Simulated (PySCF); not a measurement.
## LaBr2: single-point calculation

LaBr2, multiplicity 2, computed with UKS-revtpss/lanl2dz (PySCF 2.14.0).

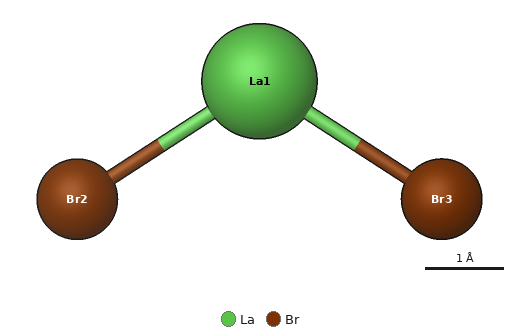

The structure (ball-and-stick view, seen on its broad side; atoms are numbered from 1 in the order of the input). Sticks mark near contacts.

### Input file
```python
from pyscf import gto, dft

mol = gto.M(
    atom='La 0.3043 -0.7554 0; Br -0.2682 0.6659 2.3702; Br -0.2682 0.6659 -2.3702',
    basis='lanl2dz',
    ecp={'La': 'lanl2dz', 'Br': 'lanl2dz'},
    charge=0,
    spin=1,
    verbose=4,
)
mf = dft.UKS(mol, xc='revtpss')
mf.level_shift = 0.3
mf = mf.newton()
mf.kernel()
mf.dip_moment()
print('orbital energies (hartree):', [e[max(0, n-3):n+3].round(4) for e, n in zip(mf.mo_energy, mol.nelec)])
```

Hardware: 1 CPU thread, shared host.

Run as:
```bash
OMP_NUM_THREADS=1 python input.py
```

### The program's output
```
PySCF version 2.14.0

[INPUT] verbose = 4
[INPUT] num. atoms = 3
[INPUT] num. electrons = 25
[INPUT] charge = 0
[INPUT] spin (= nelec alpha-beta = 2S) = 1
[INPUT] symmetry False subgroup None
[INPUT] Mole.unit = angstrom
[INPUT] Symbol           X                Y                Z      unit          X                Y                Z       unit  Magmom
[INPUT]  1 La     0.304300000000  -0.755400000000   0.000000000000 AA    0.575043659705  -1.427499114496   0.000000000000 Bohr   0.0
[INPUT]  2 Br    -0.268200000000   0.665900000000   2.370200000000 AA   -0.506824546608   1.258368626348   4.479028860444 Bohr   0.0
[INPUT]  3 Br    -0.268200000000   0.665900000000  -2.370200000000 AA   -0.506824546608   1.258368626348  -4.479028860444 Bohr   0.0

nuclear repulsion = 34.3441340971555
number of shells = 15
number of NR pGTOs = 62
number of NR cGTOs = 38
basis = lanl2dz
ecp = {'La': 'lanl2dz', 'Br': 'lanl2dz'}

******** <class 'pyscf.soscf.newton_ah.SecondOrderUKS'> ********
method = SecondOrderUKS
initial guess = minao
damping factor = 0
level_shift factor = 0.3
DIIS = <class 'pyscf.scf.diis.CDIIS'>
diis_start_cycle = 1
diis_space = 8
diis_damp = 0
SCF conv_tol = 1e-09
SCF conv_tol_grad = None
SCF max_cycles = 50
direct_scf = True
direct_scf_tol = 1e-13
number electrons alpha = 13  beta = 12
XC library pyscf.dft.libxc version 7.0.0
    S. Lehtola, C. Steigemann, M. J.T. Oliveira, and M. A.L. Marques.,  SoftwareX 7, 1–5 (2018)
XC functionals = revtpss
    J. P. Perdew, A. Ruzsinszky, G. I. Csonka, L. A. Constantin, and J. Sun.,  Phys. Rev. Lett. 103, 026403 (2009)
    J. P. Perdew, A. Ruzsinszky, G. I. Csonka, L. A. Constantin, and J. Sun.,  Phys. Rev. Lett. 106, 179902 (2011)
    J. P. Perdew, A. Ruzsinszky, G. I. Csonka, L. A. Constantin, and J. Sun.,  Phys. Rev. Lett. 103, 026403 (2009)
    J. P. Perdew, A. Ruzsinszky, G. I. Csonka, L. A. Constantin, and J. Sun.,  Phys. Rev. Lett. 106, 179902 (2011)
radial grids:
    Treutler-Ahlrichs [JCP 102, 346 (1995); DOI:10.1063/1.469408] (M4) radial grids

becke partition: Becke, JCP 88, 2547 (1988); DOI:10.1063/1.454033
pruning grids: <function nwchem_prune>
grids dens level: 3
symmetrized grids: False
atomic radii adjust function: <function treutler_atomic_radii_adjust>
small_rho_cutoff = 0
******** <class 'pyscf.dft.uks.UKS'> Newton solver flags ********
SCF tol = 1e-09
conv_tol_grad = None
max. SCF cycles = 50
direct_scf = True
direct_scf_tol = 1e-13
max_cycle_inner = 12
max_stepsize = 0.05
ah_start_tol = 1e+09
ah_level_shift = 0
ah_conv_tol = 1e-12
ah_lindep = 1e-14
ah_start_cycle = 1
ah_max_cycle = 40
ah_grad_trust_region = 2.5
kf_interval = 4
kf_trust_region = 5
canonicalization = True
Set conv_tol_grad to 3.16228e-05
tot grids = 65552
  alpha nocc = 13  HOMO = 0.0197401547285956  LUMO = 0.0299200158186497
  beta  nocc = 12  HOMO = 0.0138339675221337  LUMO = 0.019740154728596

WARN: HOMO 0.0197401547285956 >= LUMO 0.019740154728596

Initial guess E= -56.1256498899019  |g|= 1.21732
macro= 0  E= -57.4945661862222  delta_E= -1.36892  |g|= 0.35219  3 KF 17 JK
macro= 1  E= -57.6292600170799  delta_E= -0.134694  |g|= 0.0276065  4 KF 23 JK
macro= 2  E= -57.6310902171497  delta_E= -0.0018302  |g|= 0.000215256  3 KF 13 JK
macro= 3  E= -57.6310902171499  delta_E= -1.27898e-13  |g|= 1.12083e-05  1 KF 2 JK
Canonicalize SCF orbitals
macro X = 4  E=-57.6310902171499  |g|= 1.12083e-05  total 12 KF 60 JK
converged SCF energy = -57.6310902171499  <S^2> = 0.75147276  2S+1 = 2.0014722
Dipole moment(X, Y, Z, Debye):  2.57788, -6.40029, -0.00000
orbital energies (hartree): [array([-0.2588, -0.2539, -0.149 , -0.1171, -0.1164, -0.0995]), array([-0.2626, -0.2587, -0.2542, -0.1147, -0.1046, -0.1017])]
```

### Summary

| quantity | value |
| --- | --- |
| outcome | converged |
| SCF energy | −57.631090 hartree |
| ⟨S²⟩ | 0.751 |
| dipole moment | 6.90 D |
| wall time | 40 s |

Hardware: one thread of Arm Neoverse N1. The machine was shared with other jobs.
